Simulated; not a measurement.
Consider RbBr (Fm-3m), space group Fm-3m.

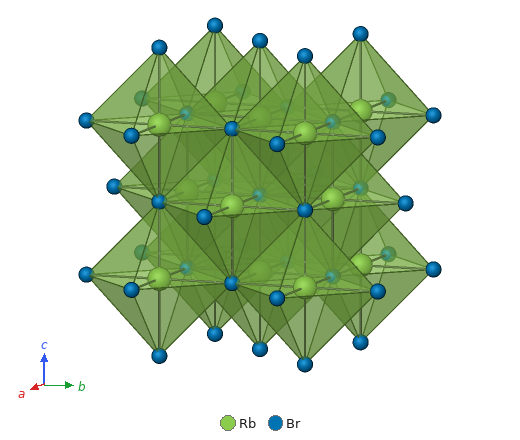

The structure (rubidium green, bromine blue). Some periodic images of atoms are drawn too.

It takes space group Fm-3m (No. 225, cubic). Conventional cell: a = 6.668 Å, b = 6.668 Å, c = 6.668 Å, α = 90.00°, β = 90.00°, γ = 90.00°. Rb has 6 Br at 3.33 Å nearest. Br has 6 Rb at 3.33 Å nearest. Farther neighbours and most contacts between anions are not listed.

```
Rb Br
1.0
     0.00000    3.33386    3.33386
     3.33386    0.00000    3.33386
     3.33386    3.33386    0.00000
Rb Br
1 1
Direct
  0.00000 0.00000 0.00000
  0.50000 0.50000 0.50000
```

Computed with an electronic-structure code: DFT LDA, scalar-relativistic, plane waves, norm-conserving pseudopotentials. Settings: cutoff 598.65 eV, 8×8×8 k-mesh, fixed occupations, PAW set nc.

The database entry behind the starting cell differs from later determinations by our own check (about 0.5 % short), so it need not match the best structure at ambient conditions.

Question: What does the calculation give for the Born charge (rows field, columns displacement)?

Neutrality makes the Born charges add up to zero. The most electronegative element, Br, alone carries negative charge. Mean Born charge (rows field, columns displacement): Rb1 1.14, Br2 -1.14 e.

Born charge (rows field, columns displacement) (e), principal values of the symmetric part by kind of site:

```csv
atom,atoms with these values,low,middle,high,mean
Rb1,1,1.14,1.14,1.14,1.14
Br2,1,-1.14,-1.14,-1.14,-1.14
```

In full for Br2:

```
-1.14  0.00  0.00
 0.00 -1.14  0.00
 0.00  0.00 -1.14
```

Cost of the run (DFPT phonons and Raman tensors, LDA, RbBr, 2 atoms, k-mesh 8×8×8, cutoff 598.7 eV): 46 s of wall time on 4 threads of Arm Neoverse V2, shared host.

[Logs are printed without paths, hosts, clocks, repeated set-up lines and the standing remarks that a program may print on its own settings, such as how far it seeks lower states.]

[Hosts, paths, dates, database ids (printed as entryN), source tags and the programs' standing remarks are cut or masked in the printed files.]
